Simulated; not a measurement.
# Magnetic order in a calculation of GaFe₃

GaFe₃ (space group Pm3̄m, No. 221). Collinear spins, PBEsol. Red arrows stand for moments up, blue ones for moments down; the arrows' direction in space is only a way to draw them. Other atoms are drawn small. Thin lines mark a cell that repeats in the calculation.

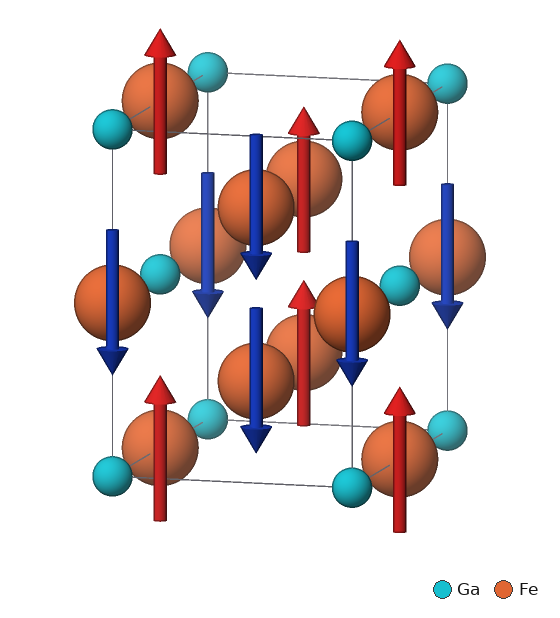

The Fe atoms carry 2.22 μB each, as the program attributes them to the atoms. Counted once each, as many moments point up as down, so the order is antiferromagnetic; the picture shows some atoms more than once. Seen from any one Fe atom, of the 8 Fe at 2.62 Å, 4 are parallel and 4 antiparallel; of the 6 Fe at 3.70 Å, 2 are parallel and 4 antiparallel; of the 16 Fe at 4.53 Å, 8 are parallel and 8 antiparallel. One run doesn't tell whether another order has a lower energy.

Cost of the run (SCF, PBEsol, spin-polarised, GaFe3, 8 atoms, k-mesh 10×5×10, cutoff 420 eV): 22 s of wall time on 4 threads of Intel Xeon 6975P-C (Granite Rapids), shared host.
